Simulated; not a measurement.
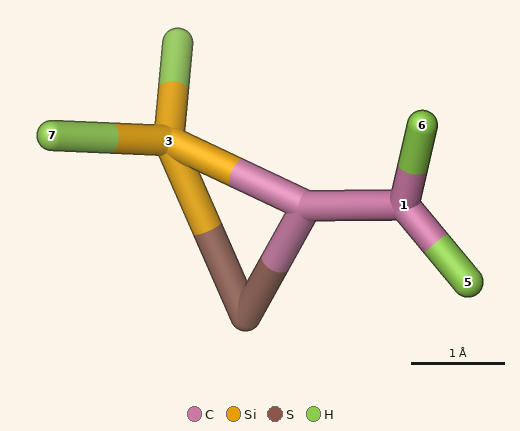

Fig. 1: The input geometry (stick view, seen at a tilt; atoms are numbered from 1 in the order of the input). Bond lengths as drawn: C–C 1.32 Å, C–H 1.08 to 1.09 Å, C–S 1.79 Å, C–Si 1.81 Å, H–Si 1.48 Å and S–Si 2.11 Å.

# Molecular dynamics, with input and output: C₂H₄SSi (part 1 of 2)

System: C₂H₄SSi, SMILES C=C1[SiH2]S1.
Method: RKS BLYP-d4/6-31G*.

The geometry comes from this level: PBE0-D4/def2-TZVP. Figures and captions count atoms from 1; the log counts them from 0 in places.

Output:
```
Functional definition: BLYP
  name "BLYP"
  cite "Becke, Phys. Rev. A 38, 3098 (1988) doi:10.1103/PhysRevA.38.3098"
  cite "Lee, Yang & Parr, Phys. Rev. B 37, 785 (1988) doi:10.1103/PhysRevB.37.785"
  parameter beta = 0.0042
  parameter a = 0.04918
  parameter b = 0.132
  parameter c = 0.2533
  parameter d = 0.349
  exchange = b88_x(beta = beta)
  correlation = lyp_c(a = a, b = b, c = c, d = d)
918 factors; their error is unknown
mean field evaluation 1: about -20840.1165 eV, gradient 5.7e1 eV
mean field evaluation 2: about -20774.9895 eV, gradient 1.3e2 eV
mean field evaluation 4: about -20848.5903 eV, gradient 8.5e0 eV
mean field evaluation 8: about -20848.8186 eV, gradient 1.9e-1 eV
mean field evaluation 16: about -20848.7412 eV, gradient 1.9e-4 eV
mean field -20848.74123752 eV, -766.1771086945 hartree, gradient 6.5e-5 eV, S^2 0.000000; 0 other end points of the search recorded, 0 dependent functions left out
the calculation of the forces begins
reference -20848.74155085 eV, -766.1771202091 hartree; 23, 23 occupied and 53, 53 virtual orbitals, 918 factors
md step     0: t =     0.00 fs  T =   500.0 K  F+E_penalty+E_count = -20849.17752766 eV  E_kin = 0.387780 eV  conserved = -20848.78974767 eV  (27 SCF iters)
these checks for a lower state are left out or cut short: starts, cluster_reference, orbital_swaps, neighbouring_geometries, increment
918 factors; their error is unknown
mean field -20848.73910025 eV, -766.1770301512 hartree, gradient 2.5e-5 eV, S^2 0.000000; 0 other end points of the search recorded, 0 dependent functions left out
[... from here on the field's lines of each further geometry are left out, up to the last ...]
md step     1: t =     1.00 fs  T =   497.3 K  F+E_penalty+E_count = -20849.17509973 eV  E_kin = 0.385667 eV  conserved = -20848.78943235 eV  (30 SCF iters, 3 dispersion substeps)
md step     2: t =     2.00 fs  T =   453.9 K  F+E_penalty+E_count = -20849.13997899 eV  E_kin = 0.352037 eV  conserved = -20848.78794350 eV  (30 SCF iters, 3 dispersion substeps)
md step     3: t =     3.00 fs  T =   396.6 K  F+E_penalty+E_count = -20849.09422567 eV  E_kin = 0.307622 eV  conserved = -20848.78661234 eV  (31 SCF iters, 3 dispersion substeps)
md step     4: t =     4.00 fs  T =   350.9 K  F+E_penalty+E_count = -20849.05833475 eV  E_kin = 0.272149 eV  conserved = -20848.78621199 eV  (30 SCF iters, 3 dispersion substeps)
md step     5: t =     5.00 fs  T =   324.8 K  F+E_penalty+E_count = -20849.03863361 eV  E_kin = 0.251917 eV  conserved = -20848.78677485 eV  (30 SCF iters, 3 dispersion substeps)
md step     6: t =     6.00 fs  T =   308.7 K  F+E_penalty+E_count = -20849.02689522 eV  E_kin = 0.239433 eV  conserved = -20848.78756715 eV  (30 SCF iters, 3 dispersion substeps)
md step     7: t =     7.00 fs  T =   289.7 K  F+E_penalty+E_count = -20849.01204896 eV  E_kin = 0.224696 eV  conserved = -20848.78752030 eV  (31 SCF iters, 3 dispersion substeps)
md step     8: t =     8.00 fs  T =   269.4 K  F+E_penalty+E_count = -20848.99541870 eV  E_kin = 0.208921 eV  conserved = -20848.78674101 eV  (31 SCF iters, 3 dispersion substeps)
md step     9: t =     9.00 fs  T =   260.0 K  F+E_penalty+E_count = -20848.98808294 eV  E_kin = 0.201662 eV  conserved = -20848.78675589 eV  (31 SCF iters, 3 dispersion substeps)
md step    10: t =    10.00 fs  T =   262.0 K  F+E_penalty+E_count = -20848.99031766 eV  E_kin = 0.203219 eV  conserved = -20848.78754278 eV  (32 SCF iters, 3 dispersion substeps)
md step    11: t =    11.00 fs  T =   264.3 K  F+E_penalty+E_count = -20848.99189465 eV  E_kin = 0.204948 eV  conserved = -20848.78752096 eV  (31 SCF iters, 3 dispersion substeps)
md step    12: t =    12.00 fs  T =   266.5 K  F+E_penalty+E_count = -20848.99280225 eV  E_kin = 0.206709 eV  conserved = -20848.78681828 eV  (32 SCF iters, 3 dispersion substeps)
md step    13: t =    13.00 fs  T =   279.7 K  F+E_penalty+E_count = -20849.00268867 eV  E_kin = 0.216924 eV  conserved = -20848.78666406 eV  (31 SCF iters, 3 dispersion substeps)
md step    14: t =    14.00 fs  T =   306.7 K  F+E_penalty+E_count = -20849.02407256 eV  E_kin = 0.237890 eV  conserved = -20848.78729027 eV  (31 SCF iters, 3 dispersion substeps)
md step    15: t =    15.00 fs  T =   336.3 K  F+E_penalty+E_count = -20849.04762706 eV  E_kin = 0.260828 eV  conserved = -20848.78815447 eV  (31 SCF iters, 3 dispersion substeps)
md step    16: t =    16.00 fs  T =   351.1 K  F+E_penalty+E_count = -20849.05940586 eV  E_kin = 0.272276 eV  conserved = -20848.78876826 eV  (30 SCF iters, 3 dispersion substeps)
md step    17: t =    17.00 fs  T =   338.4 K  F+E_penalty+E_count = -20849.04916681 eV  E_kin = 0.262487 eV  conserved = -20848.78861752 eV  (30 SCF iters, 3 dispersion substeps)
md step    18: t =    18.00 fs  T =   301.2 K  F+E_penalty+E_count = -20849.01880013 eV  E_kin = 0.233616 eV  conserved = -20848.78741692 eV  (32 SCF iters, 3 dispersion substeps)
md step    19: t =    19.00 fs  T =   260.2 K  F+E_penalty+E_count = -20848.98545195 eV  E_kin = 0.201778 eV  conserved = -20848.78618374 eV  (32 SCF iters, 3 dispersion substeps)
the calculation of the forces begins
reference -20848.53868137 eV, -766.1696648931 hartree; 23, 23 occupied and 53, 53 virtual orbitals, 918 factors
918 factors; their error is unknown
mean field evaluation 192: about -20848.5382 eV, gradient 2.5e-1 eV
mean field -20848.53836523 eV, -766.1696532755 hartree, gradient 3.0e-5 eV, S^2 0.000000; 1 other end points of the search recorded, 0 dependent functions left out
the calculation of the forces begins
reference -20848.53868137 eV, -766.1696648931 hartree; 23, 23 occupied and 53, 53 virtual orbitals, 918 factors
md step    20: t =    20.00 fs  T =   235.7 K  F+E_penalty+E_count = -20848.96638603 eV  E_kin = 0.182824 eV  conserved = -20848.78633471 eV  (30 SCF iters, 3 dispersion substeps)
```

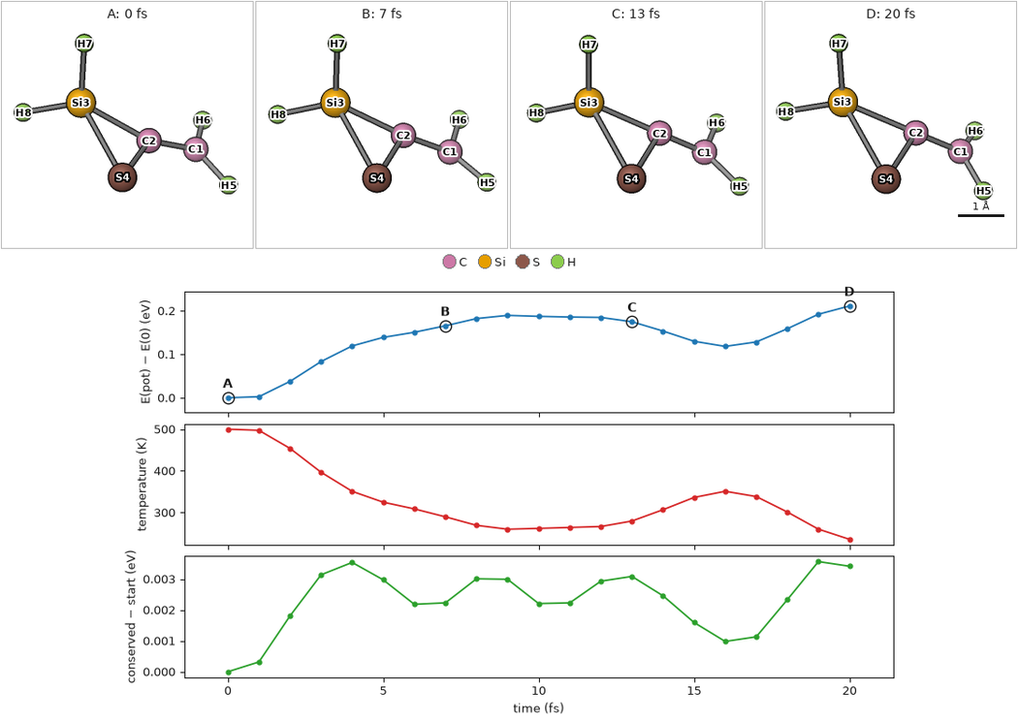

Fig. 2: Frames of the molecular dynamics (ball-and-stick, seen at a tilt) above the curves, on which the letters mark them. The trajectory kept here has 21 frames over 20 fs. The temperature starts at 500 K, ranges from 236 to 500 K and averages 291 K over the second half. The potential energy ends 0.211 eV above its first value. The conserved quantity stays within 0.0036 eV. After an unweighted best fit of the last frame on the first, the root-mean-square displacement is 0.18 Å.

```
Total energy: -20848.96670216 eV, -766.1853943672 hartree
Atom 0 at    -0.726827     1.472061    -0.255373 Å, force     0.336749    -0.364350     0.022328 eV/Å
Atom 1 at    -0.045918     0.329200    -0.174332 Å, force     0.110665    -1.416320    -0.093128 eV/Å
Atom 2 at     0.650303    -1.268396     0.458953 Å, force    -0.766863     0.069825     0.282879 eV/Å
Atom 3 at     0.019302    -1.032655    -1.615493 Å, force     0.224692     0.440768     1.009886 eV/Å
Atom 4 at    -1.139818     1.668076    -1.221106 Å, force    -0.574547     0.647268    -0.707760 eV/Å
Atom 5 at    -0.898876     2.194402     0.539024 Å, force     0.203134     0.000910     0.293983 eV/Å
Atom 6 at     2.106743    -1.441912     0.767766 Å, force    -0.102755     0.087087    -0.072695 eV/Å
Atom 7 at    -0.219235    -2.103846     1.459072 Å, force     0.568926     0.534813    -0.735492 eV/Å
Dipole moment:     0.045027     0.076004     0.357701 e Å
```

Trajectory as extended XYZ (Å, eV, eV/Å), 21 frames, from step=0 to step=20:
```
8
Properties=species:S:1:pos:R:3:forces:R:3 step=0 time_fs=0.0 energy=-20849.17753 temperature=500.0
C    -0.6564    1.4403   -0.2505   -0.2607   0.6503   0.0483
C    -0.1533    0.2174   -0.2808    0.1590  -0.1281   0.4055
Si    0.6418   -1.2355    0.4444    0.2637  -0.1790   0.7267
S     0.0285   -1.0146   -1.5663   -0.1201  -0.5593  -1.3630
H    -1.0827    1.9141   -1.1286   -0.1441   0.1880  -0.2575
H    -0.6534    2.0070    0.6736   -0.0213   0.2182   0.2716
H     2.0909   -1.2300    0.7394    0.2110  -0.0330   0.0455
H    -0.1233   -2.1559    1.3129   -0.0876  -0.1570   0.1229
8
Properties=species:S:1:pos:R:3:forces:R:3 step=1 time_fs=1.0 energy=-20849.17510 temperature=497.3
C    -0.6645    1.4351   -0.2547   -0.3373   1.0979  -0.2541
C    -0.1420    0.2204   -0.2677   -0.0315  -0.0517   0.0406
Si    0.6417   -1.2346    0.4429    0.0436  -0.6044   1.0123
S     0.0278   -1.0150   -1.5678   -0.0927  -0.5024  -1.2244
H    -1.0771    1.9422   -1.1467    0.0903  -0.2557   0.2651
H    -0.6434    2.0081    0.6674   -0.0751   0.2206   0.2341
H     2.0919   -1.2364    0.7316    0.2041  -0.0461   0.0736
H    -0.1504   -2.1624    1.3286    0.1987   0.1418  -0.1471
8
Properties=species:S:1:pos:R:3:forces:R:3 step=2 time_fs=2.0 energy=-20849.13998 temperature=453.9
C    -0.6730    1.4309   -0.2591   -0.2995   1.4585  -0.3444
C    -0.1307    0.2234   -0.2545   -0.2476   0.0990  -0.3096
Si    0.6415   -1.2340    0.4417   -0.0940  -0.9650   1.2353
S     0.0271   -1.0156   -1.5697   -0.0608  -0.4483  -1.0766
H    -1.0706    1.9678   -1.1624    0.2398  -0.6267   0.6491
H    -0.6341    2.0113    0.6636   -0.1339   0.1676   0.1122
H     2.0950   -1.2433    0.7245    0.1618  -0.0571   0.0930
H    -0.1755   -2.1676    1.3429    0.4342   0.3720  -0.3589
8
Properties=species:S:1:pos:R:3:forces:R:3 step=3 time_fs=3.0 energy=-20849.09423 temperature=396.6
C    -0.6816    1.4278   -0.2637   -0.1235   1.6428  -0.1933
C    -0.1196    0.2264   -0.2416   -0.4837   0.3128  -0.6353
Si    0.6413   -1.2337    0.4410   -0.1406  -1.2378   1.3769
S     0.0263   -1.0163   -1.5719   -0.0260  -0.3963  -0.9227
H    -1.0619    1.9874   -1.1718    0.2788  -0.8590   0.8112
H    -0.6261    2.0161    0.6607   -0.1956   0.0847  -0.0452
H     2.0996   -1.2506    0.7183    0.0910  -0.0650   0.1041
H    -0.1966   -2.1692    1.3538    0.5996   0.5179  -0.4957
8
Properties=species:S:1:pos:R:3:forces:R:3 step=4 time_fs=4.0 energy=-20849.05834 temperature=350.9
C    -0.6904    1.4260   -0.2685    0.1756   1.6026   0.1602
C    -0.1089    0.2297   -0.2292   -0.7290   0.5635  -0.9296
Si    0.6411   -1.2339    0.4407   -0.1080  -1.4141   1.4316
S     0.0255   -1.0171   -1.5744    0.0102  -0.3445  -0.7644
H    -1.0504    1.9987   -1.1734    0.2121  -0.9238   0.7296
H    -0.6200    2.0217    0.6575   -0.2548   0.0060  -0.1802
H     2.1050   -1.2586    0.7131    0.0039  -0.0693   0.1088
H    -0.2119   -2.1658    1.3599    0.6901   0.5796  -0.5558
8
Properties=species:S:1:pos:R:3:forces:R:3 step=5 time_fs=5.0 energy=-20849.03863 temperature=324.8
C    -0.6991    1.4255   -0.2732    0.5654   1.3264   0.6669
C    -0.0987    0.2335   -0.2175   -0.9668   0.8131  -1.1867
Si    0.6408   -1.2345    0.4409   -0.0147  -1.4880   1.3968
S     0.0248   -1.0181   -1.5772    0.0467  -0.2910  -0.6032
H    -1.0370    2.0012   -1.1681    0.0544  -0.8128   0.4076
H    -0.6164    2.0274    0.6525   -0.3052  -0.0394  -0.2495
H     2.1105   -1.2673    0.7089   -0.0848  -0.0699   0.1093
H    -0.2206   -2.1569    1.3606    0.7050   0.5616  -0.5412
8
Properties=species:S:1:pos:R:3:forces:R:3 step=6 time_fs=6.0 energy=-20849.02689 temperature=308.7
C    -0.7072    1.4260   -0.2773    0.9971   0.8503   1.2642
C    -0.0894    0.2379   -0.2068   -1.1758   1.0181  -1.4002
Si    0.6406   -1.2357    0.4416    0.1235  -1.4524   1.2681
S     0.0240   -1.0191   -1.5801    0.0822  -0.2344  -0.4404
H    -1.0230    1.9960   -1.1588   -0.1672  -0.5461  -0.1151
H    -0.6156    2.0327    0.6452   -0.3416  -0.0345  -0.2330
H     2.1152   -1.2766    0.7057   -0.1607  -0.0671   0.1080
H    -0.2225   -2.1426    1.3563    0.6426   0.4660  -0.4516
8
Properties=species:S:1:pos:R:3:forces:R:3 step=7 time_fs=7.0 energy=-20849.01205 temperature=289.7
C    -0.7146    1.4273   -0.2804    1.3953   0.2871   1.8239
C    -0.0810    0.2431   -0.1972   -1.3334   1.1368  -1.5622
Si    0.6403   -1.2373    0.4428    0.2960  -1.2999   1.0404
S     0.0233   -1.0202   -1.5831    0.1157  -0.1741  -0.2778
H    -1.0106    1.9855   -1.1507   -0.3995  -0.2065  -0.7115
H    -0.6181    2.0376    0.6356   -0.3615   0.0243  -0.1345
H     2.1183   -1.2866    0.7036   -0.2119  -0.0615   0.1067
H    -0.2183   -2.1239    1.3475    0.4993   0.2938  -0.2850
```

The run behind this (8 atoms in its input) took 27 s of wall time on 2 threads of Arm Neoverse V1. Command: `dft run in.yaml --threads 2 --pin off --events-out ev --progress --plain --max-ram 4352MiB`. The host was shared, so the time is rough. The program was a development build.
